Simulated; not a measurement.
# MgS (Fm-3m):H_i (+1), local modes and isotope shifts

Which modes are local to H_i in MgS (Fm-3m), and how do they shift with mass?

Program: an electronic-structure code. Level of theory: plane-wave PAW DFT, PBEsol; finite-displacement force constants among the atoms nearest to a defect, the others at rest. Results are calculated unless marked as measured.

### 1. The starting structure

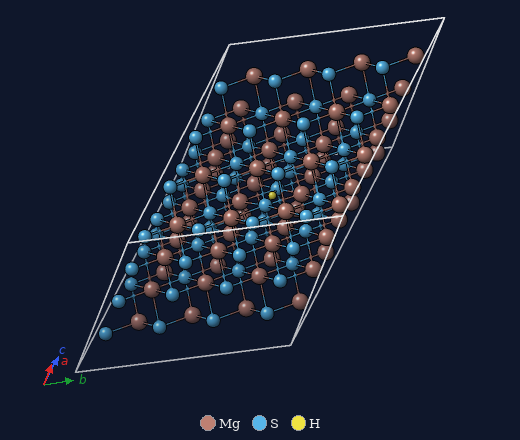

Start, viewed from a free direction; magnesium pink, sulfur blue, hydrogen yellow.

The cell holds 129 atoms: 64 Mg, 64 S and 1 H. Its edges and angles: a = 14.657 Å, b = 14.657 Å, c = 14.657 Å, α = 60.0°, β = 60.0°, γ = 60.0°. It derives from MgS (space group Fm-3m). Nearest the centre at fractional (0.440, 0.560, 0.560): H129 at 1.07 Å, S54 at 1.34 Å, Mg85 at 1.48 Å, S84 at 2.74 Å, S52 at 2.84 Å, S78 at 2.84 Å, S46 at 2.92 Å, Mg61 at 2.99 Å. The cell carries charge +1.

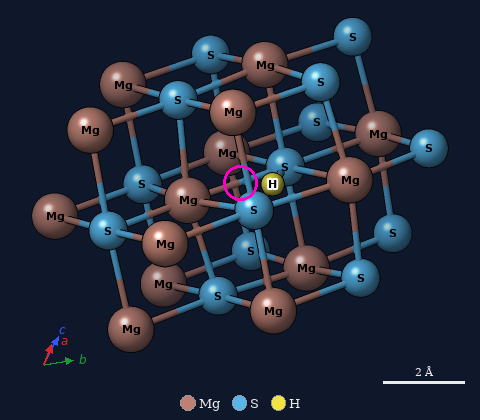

The atoms within 5 Å of the centre. A ring marks the centre wherever it is empty.

The cell's shortest repeat is 14.7 Å.

### 2. Vibrational modes, charge +1

Displacing only the atoms next to the defect is far cheaper than the whole cell and serves for modes that stay there; each atom costs up to six self-consistent solves.

The 5 atoms nearest to the defect's light atom are displaced in turn, the others stay at rest.

File phon.qp1/input.yaml:

```yaml
crystal:
  lattice:
    - [0.0, 10.36380513, 10.36380513]
    - [10.36380513, 0.0, 10.36380513]
    - [10.36380513, 10.36380513, 0.0]
  atoms:
    - { symbol: Mg, position: [-0.00085014797, 0.00013544426, 0.00085839741] }
    - { symbol: S, position: [0.12473562479, 0.12437197211, 0.12560481512] }
[... 19 atom lines left out ...]
    - { symbol: S, position: [0.12627975155, 0.62352710014, 0.6255602617] }
[... 1 atom line left out ...]
    - { symbol: S, position: [0.13059079466, 0.62458848467, 0.86942998268] }
[... 5 atom lines left out ...]
    - { symbol: S, position: [0.12627204636, 0.87381504088, 0.62557411794] }
[... 13 atom lines left out ...]
    - { symbol: S, position: [0.37491511122, 0.37440407365, 0.37512222147] }
[... 1 atom line left out ...]
    - { symbol: S, position: [0.37384836318, 0.37199135629, 0.62618117578] }
[... 1 atom line left out ...]
    - { symbol: S, position: [0.37446603174, 0.37532846004, 0.87375417006] }
[... 3 atom lines left out ...]
    - { symbol: S, position: [0.37512461057, 0.62257589446, 0.3776967921] }
    - { symbol: Mg, position: [0.24842701236, 0.49916027917, 0.499904032] }
    - { symbol: S, position: [0.37631711364, 0.62459597864, 0.62371336] }
    - { symbol: Mg, position: [0.24582137179, 0.49091573108, 0.75421615871] }
    - { symbol: S, position: [0.37445267454, 0.62564203572, 0.87375781192] }
[... 2 atom lines left out ...]
    - { symbol: Mg, position: [0.2496429416, 0.74894500402, 0.25028358922] }
    - { symbol: S, position: [0.37513708833, 0.87378179884, 0.37769214168] }
    - { symbol: Mg, position: [0.24572828835, 0.75296582851, 0.49753842095] }
    - { symbol: S, position: [0.37384661745, 0.87716536541, 0.62618836078] }
    - { symbol: Mg, position: [0.24578169795, 0.75828398117, 0.75425348655] }
[... 6 atom lines left out ...]
    - { symbol: S, position: [0.62489805741, 0.12441009318, 0.62510044173] }
[... 5 atom lines left out ...]
    - { symbol: S, position: [0.62848095732, 0.37028743672, 0.37154140859] }
    - { symbol: Mg, position: [0.5001641396, 0.24655245825, 0.49985001484] }
    - { symbol: S, position: [0.62230649895, 0.37540066178, 0.62488655158] }
    - { symbol: Mg, position: [0.50013588227, 0.24745522834, 0.75158138935] }
[... 2 atom lines left out ...]
    - { symbol: S, position: [0.6246771003, 0.62403928493, 0.1270230398] }
    - { symbol: Mg, position: [0.49962332301, 0.49934542307, 0.24869651675] }
    - { symbol: S, position: [0.61561166454, 0.62456002336, 0.38444178793] }
    - { symbol: Mg, position: [0.50477133417, 0.48164133115, 0.49518881516] }
    - { symbol: S, position: [0.62230426133, 0.62659570486, 0.62487885713] }
    - { symbol: Mg, position: [0.50248208178, 0.49618594206, 0.7543418795] }
[... 3 atom lines left out ...]
    - { symbol: Mg, position: [0.49852357494, 0.7498017633, 0.25105361105] }
[... 1 atom line left out ...]
    - { symbol: Mg, position: [0.5047700611, 0.76759240531, 0.49519052748] }
[... 14 atom lines left out ...]
    - { symbol: S, position: [0.87299707077, 0.37571473481, 0.37533882273] }
    - { symbol: Mg, position: [0.75129696838, 0.24764418435, 0.50042059737] }
[... 1 atom line left out ...]
    - { symbol: Mg, position: [0.74971078731, 0.24886739019, 0.75034208814] }
[... 3 atom lines left out ...]
    - { symbol: Mg, position: [0.75063294713, 0.49831951849, 0.24938590704] }
[... 1 atom line left out ...]
    - { symbol: Mg, position: [0.74899962572, 0.49933425919, 0.50151608245] }
[... 11 atom lines left out ...]
    - { symbol: H, position: [0.47342929156, 0.62445668832, 0.52683671837] }
  host:
    repeats: [4, 4, 4]
    atoms:
      - { symbol: Mg, position: [0.0, 0.0, 0.0] }
      - { symbol: S, position: [0.5, 0.5, 0.5] }
total_charge: 1
basis:
  ecutwfc: 420
  xc_grid: 2
hamiltonian:
  xc: pbesol
kpoints:
  mp_grid: { grid: [1, 1, 1] }
scf:
  occupations: { method: fermi_dirac, width: 0.01 }
  max_iter: 100
output: {}
checkpoint:
  read: "../qp1.relax_smeared.run"
  write: "../phon.qp1.run"
  compress: false
  write_wavefunctions: false
  write_every: 100000
phonons:
  supercell: [1, 1, 1]
  displaced_sites: [53, 83, 84, 92, 128]
```

Launch:

```sh
$ dft run input.yaml --threads 4 --pin off --max-ram 15073MiB --backend cpu --events-out ev --progress --plain --runs-dir out
```

Numbers of over 12 decimals in the logs are rounded to 6 here.

The log of the run:

```text
[... repeated set-up lines and file paths are left out, and long positions are rounded to six places ...]
Engine: dft, aarch64-unknown-linux-gnu
Pseudopotentials: kind: paw
Pseudopotential: Mg, paw, valence charge 10, recommended cutoff 420 eV (normal), Mg.paw
Pseudopotential: S, paw, valence charge 6, recommended cutoff 420 eV (normal), S.paw
Pseudopotential: H, paw, valence charge 1, recommended cutoff 420 eV (normal), H.paw
Functional definition: PBEsol
  exchange = pbesol_x
  correlation = pbesol_c
Crystal: 129 atoms, lattice volume = 2226.321 Å³
Basis set: ecut = 420 eV, 43599 PW (Γ), exchange–correlation on 200×200×200 points (8 copies of the dense FFT grid, shifted against one another)
Bands: 641, of which v1, the nominal top of the filled ones, is band 512 counted from 1 (511 counted from 0)
Symmetry: 1 space group operations
k-points: 1
Non-local potential: Mg, projectors of the file, l = 0: 3, l = 1: 2, l = 2: 1
Non-local potential: S, projectors of the file, l = 0: 2, l = 1: 2, l = 2: 2
Non-local potential: H, projectors of the file, l = 0: 2, l = 1: 1
PAW form: soft (Blöchl's): semilocal exchange-correlation on the pseudo side does not see the compensation charge
PAW frozen core: Mg, regenerated for the run's functional, and the local potential with it (the file was generated under x = pbe(κ = 0.804, μ = 0.219515), c = pbe(β = 0.066725))
PAW frozen core: S, regenerated for the run's functional, and the local potential with it (the file was generated under x = pbe(κ = 0.804, μ = 0.219515), c = pbe(β = 0.066725))
PAW one-centre angular grid: Mg, 110 points (default); XC on 64 Gauss nodes
PAW one-centre angular grid: S, 110 points (default); XC on 64 Gauss nodes
PAW one-centre angular grid: H, 110 points (default); XC on 64 Gauss nodes
Initial density: read from a saved state, or passed on in memory by an earlier SCF of this step, an earlier step, the calling program or the single point that the run made first
Initial wavefunctions: those read from a saved state, or passed on in memory by an earlier step or the calling program
Functional: x = pbesol(κ = 0.804, μ = 0.123457), c = pbesol(β = 0.046)
iter 1 solved again at ethr=1.00e-12 eV; its pass at ethr=3.10e-3 eV (dr2=2.42e-9 eV) is discarded
SCF iter   1: F=—  HF=-179213.581368 eV  |F-HF|=—  |Δ(HF+E_count)|=         —  Δρ=2.57e-7  dr2=2.39e-9  ethr=1.00e-12  ⟨swp⟩=2.0  Hψ=1845  notcnv=0
preconditioner: auto → Resta (q_TF=auto, 2.397 Å⁻¹)  ε∞=4.0  [insulator: Δε(μ)=2.640 eV  Ē_g=10.267 eV  σ=0.010 eV  W_gap=1.00  n_scr=530 (ndim 8)  ℏωp=17.8 eV  f_vac=0.000  D(μ)=0.00/eV (n_scr^D=0)  ε∞_Penn≈4.0]
SCF iter   2: F=—  HF=-179213.581368 eV  |F-HF|=—  |Δ(HF+E_count)|=  5.82e-11  Δρ=1.59e-7  dr2=1.01e-9  ethr=1.00e-12  ⟨swp⟩=1.0  Hψ=641  notcnv=0
SCF iter   3: F=-179213.581368 eV  HF=-179213.581368 eV  |F-HF|=5.82e-11  |Δ(HF+E_count)|=  8.73e-11  Δρ=2.22e-8  dr2=2.09e-11  ethr=1.00e-12  ⟨swp⟩=3.0  Hψ=2055  notcnv=0
SCF 1 converged in 3 iterations: F = -179213.581368 eV  dr2 = 2.09e-11
[...]
SCF 2 converged in 7 iterations: F = -179213.581332 eV  dr2 = 1.10e-12
[...]
SCF 3 converged in 5 iterations: F = -179213.581331 eV  dr2 = 5.88e-12
[...]
SCF 4 converged in 7 iterations: F = -179213.581355 eV  dr2 = 8.74e-13
[...]
SCF 5 converged in 6 iterations: F = -179213.581356 eV  dr2 = 3.87e-12
[...]
SCF 6 converged in 7 iterations: F = -179213.581329 eV  dr2 = 7.55e-13
[...]
SCF 7 converged in 6 iterations: F = -179213.581334 eV  dr2 = 2.31e-12
[...]
SCF 8 converged in 7 iterations: F = -179213.581340 eV  dr2 = 9.53e-13
[...]
SCF 9 converged in 5 iterations: F = -179213.581346 eV  dr2 = 4.82e-12
[...]
SCF 10 converged in 7 iterations: F = -179213.581362 eV  dr2 = 4.78e-13
[...]
SCF 11 converged in 5 iterations: F = -179213.581368 eV  dr2 = 2.05e-12
[...]
SCF 12 converged in 7 iterations: F = -179213.581347 eV  dr2 = 1.03e-12
[...]
SCF 13 converged in 5 iterations: F = -179213.581339 eV  dr2 = 4.50e-12
[...]
SCF 14 converged in 7 iterations: F = -179213.581332 eV  dr2 = 2.17e-12
[...]
SCF 27 converged in 5 iterations: F = -179213.581340 eV  dr2 = 1.85e-12
[...]
SCF 28 converged in 6 iterations: F = -179213.581345 eV  dr2 = 6.21e-12
[...]
SCF 29 converged in 5 iterations: F = -179213.581351 eV  dr2 = 2.24e-12
[...]
SCF 30 converged in 7 iterations: F = -179213.581341 eV  dr2 = 5.94e-13
[...]
SCF 31 converged in 5 iterations: F = -179213.581363 eV  dr2 = 1.89e-12
SCF converged after 3 iterations
Free energy (F): -179213.581368 eV
Harris-Foulkes:  -179213.581368 eV  (|F-HF|=5.82e-11)
Internal energy: -179213.581368 eV  (E = F + TS)
E sigma→0 (E₀):  -179213.581368 eV
Fermi energy:    7.842388 eV
--- Per-component energies (eV) ---
  E_band       = -21021.709239
  E_kinetic    = 11872.963151
  E_local      = -106243.196796  (includes V_loc(G=0)·N_el)
  E_nonlocal   = 7949.778875
  E_hartree    = 37790.795089
  E_xc         = -8097.033761
  E_vxc        = -8118.002338  (∫ρ·V_xc dr)
  E_paw        = -55404.715739  (= ΣΔE_a)
  E_vpaw       = -2064.840917  (= ΣTr[D̂ρ^β])
  E_aug_tail   = -0.001215  (compensation charges beyond the density's cutoff)
  E_ewald      = -67089.902911
  E_core_change = 7.731941  (= ΣΔE_core)
  E_smearing   = -0.000000  (= −TS)
  E_closure    = -0.000000  (closes the sum)
  E_deformation_potential = 13.676822  (in the stress; not in F)
  Σ components = -179213.581368   (vs F -179213.581368, Δ=0.00e0)
--- Forces (eV/Å), atoms counted from 1 ---
  atom   1  Mg     0.00099173    -0.00037061     0.00017880
  atom   2  S      0.00021566     0.00098985     0.00022849
  [... 43 atoms left out ...]
  atom  46  S      0.00126557    -0.00064203     0.00215092
  [... 5 atoms left out ...]
  atom  52  S      0.00140161     0.00046444     0.00130083
  [... 1 atom left out ...]
  atom  54  S      0.00032995    -0.00013120    -0.00092757
  atom  55  Mg    -0.00041607     0.00007107    -0.00140385
  [... 5 atoms left out ...]
  atom  61  Mg     0.00021734    -0.00186094    -0.00069582
  [... 16 atoms left out ...]
  atom  78  S      0.00089372    -0.00128479     0.00036418
  [... 5 atoms left out ...]
  atom  84  S      0.00486122    -0.00122470    -0.00440108
  atom  85  Mg    -0.00586511     0.00154450    -0.00376816
  [... 1 atom left out ...]
  atom  87  Mg     0.00011720     0.00068040    -0.00057339
  [... 41 atoms left out ...]
  atom 129  H     -0.00122651    -0.00116845     0.00152159
  max |Σ_I F_I| component: 2.00e-6 eV/Å
--- Band table (eV) ---
  k-point 0: bands = ["-67.9895", "-67.9893", "-67.9570", "-67.9568", [... 633 left out ...] "14.1993", "14.2072", "14.2096", "14.2119"]
--- Phonons: 30 displaced members + reference (amplitude 0.0025 Å, Σ member SCF iterations 187) ---
  symmetry images taken by strict's conditions (phonons.symmetry_images: auto; settled by no image being taken that strict refuses)
  force constants formed among 5 of 129 sites (S 53, S 83, Mg 84, Mg 92, H 128); the other 124 at rest. The modes move the named sites alone.
  the frequencies, the zero-point energy and the sums are of the block with the acoustic sum rule laid on its rows. Row sums over every site: 1.1e-4 eV/Å² at the most
  transpose residual: 4.9e-5 eV/Å²
  largest component of a force at the reference: 5.9e-3 eV/Å on a named site, 3.6e-3 eV/Å on a site at rest
  frequencies among the named sites at Γ of the cell (cm⁻¹): 134.10 179.37 185.09 193.35 194.86 216.83 226.10 229.51 236.20 255.43 267.07 286.31 466.74 1026.53 1817.03
  unstable modes among the named sites: 0
  frequencies as built, with no sum rule (cm⁻¹): 134.10 179.37 185.09 193.35 194.86 216.83 226.10 229.51 236.20 255.44 267.07 286.31 466.74 1026.54 1817.04
  zero-point energy: 0.366653 eV/cell   skipped modes (ω ≤ 0): 0
  not written: the harmonic force-constant file, the file of eigenvectors (these modes' are written with the force constants), the density of states and the dispersion, which are of every site
```

Elapsed: 18 min, on 4 threads of Arm Neoverse V1, shared host; peak memory 3.8 GiB; 72 min of CPU time.

In the SCF lines HF is the Harris–Foulkes energy and dr2 the Hartree energy of the density residual, in eV; the loop may stop once dr2 is under the threshold and the program's other checks hold. Hψ counts applications of the Hamiltonian.

Frequencies (cm⁻¹): 134, 179, 185, 193, 195, 217, 226, 230, 236, 255, 267, 286, 467, 1027, 1817.

The highest modes, neighbours within 0.3 cm⁻¹ together, with the atoms that hold the largest share of the mass-weighted motion:

```csv
mode (cm⁻¹),modes,mostly on,share
1817,1,H129,0.96
1027,1,H129,0.98
467,1,H129,0.96
286,1,2 Mg atoms,0.99
267,1,2 Mg atoms,0.74
255,1,2 Mg atoms,0.74
236,1,2 Mg atoms,0.93
230,1,S84,0.69
226,1,2 Mg atoms,1.00
217,1,2 Mg atoms,0.68
195,1,S84,0.67
193,1,2 S atoms,0.99
```

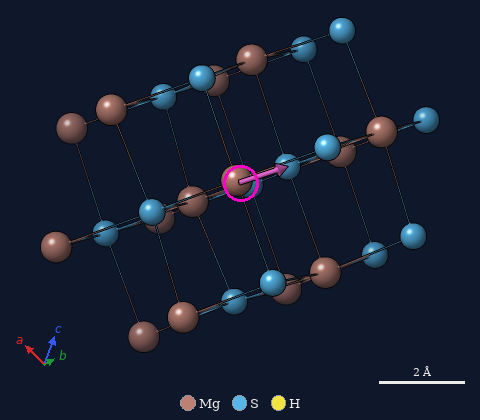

Displacements in the mode at 1817 cm⁻¹; arrows are exaggerated. A ring marks the centre wherever it is empty. H lies hidden behind other atoms in this view.

The same force constants with one atom's mass changed (harmonic; one of equivalent atoms and modes; a selection: the three modes with most weight on each atom were tried, and rows pass where the shift fits the atom's share). 0.113 u is the muon, whose zero-point motion makes the harmonic value poor.

```csv
atom,mass (u),new mass (u),mode (cm⁻¹),with the new mass (cm⁻¹),old over new
H129,1.008,0.113,1817,5318,0.342
H129,1.008,0.113,1026,3038,0.338
H129,1.008,0.113,467,1372,0.340
H129,1.008,2.014,1817,1312,1.385
H129,1.008,2.014,1026,733,1.401
H129,1.008,2.014,467,339,1.376
H129,1.008,3.016,1817,1093,1.662
H129,1.008,3.016,1026,605,1.698
H129,1.008,3.016,467,290,1.609
S84,32.060,33.968,230,226,1.016
S84,32.060,33.968,195,191,1.020
S54,32.060,33.968,193,191,1.014
S54,32.060,33.968,179,174,1.029
S54,32.060,33.968,134,131,1.024
```

### 3. What came out

* atoms displaced: 5
* highest modes: 1817, 1027, 467, 286 cm⁻¹
* highest mode lies on: H129, share 0.96

In words: The highest mode among the displaced atoms lies at 1817 cm⁻¹, with a share of 0.96 on H129. More than 3 % above the host's highest zone-centre mode (397 cm⁻¹, from a linear-response run of the host's unit cell, which may be at another functional or a lower cutoff, so it is good to some per cent) lie 1817 cm⁻¹ (H129), 1027 cm⁻¹ (H129), 467 cm⁻¹ (H129). A mode above the host's spectrum can't spread into the crystal, and holding atoms can only lower the highest mode, so that one is local unless the host has higher modes off the zone centre. In the relaxed cell the nearest neighbours of H129 are S54 at 1.42 Å, S84 at 2.09 Å and Mg85 at 2.15 Å. Deuterium moves the 1817 cm⁻¹ mode to 1312 cm⁻¹, a ratio of 1.385 against √2 = 1.414 for a hydrogen on a fixed wall. These values are harmonic: anharmonicity lowers a free stretch of hydrogen by some per cent, and for hydrogen in a short hydrogen bond or a bridge it is much larger. Limits: harmonic modes at zero temperature, the far atoms held, one cell of 129 atoms sampled at the zone centre, and PBEsol's own bond lengths, which move frequencies by a few per cent.

[Logs are printed without paths, hosts, clocks, repeated set-up lines and the standing remarks that a program may print on its own settings, such as how far it seeks lower states.]

[Hosts, paths, dates, database ids (printed as entryN), source tags and the programs' standing remarks are cut or masked in the printed files.]

[For some hosts the program warned that the k-mesh of the response run may be too coarse for force constants and the static dielectric constant; such warnings are not shown here.]
